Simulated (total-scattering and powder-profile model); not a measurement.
# Ripples and resolution in the pair distribution function of Mn₄Be₃Si₃SO₁₂

Mn₄Be₃Si₃SO₁₂ (space group P4̄3n, No. 218); a = 8.236 Å. G(r) was computed from the structure for X-rays, with the data cut at Q = 8, 12 and 22 Å⁻¹.

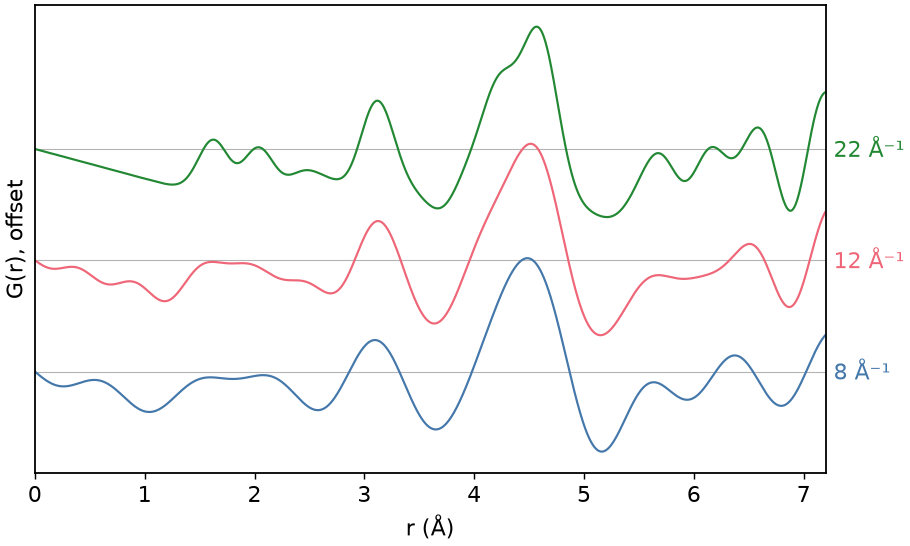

Two distances can be told apart only if they differ by about π/Q_max, which is 0.39 Å at 8 Å⁻¹ and 0.14 Å at 22 Å⁻¹. Thermal motion sets another limit: the pairs at the first distance alone give a peak about 0.33 Å wide, however far the data go. The cut also leaves ripples around every peak, with a period of about 2π/Q_max, 0.79 Å in the lowest curve. They are no distances, though they look like small peaks.
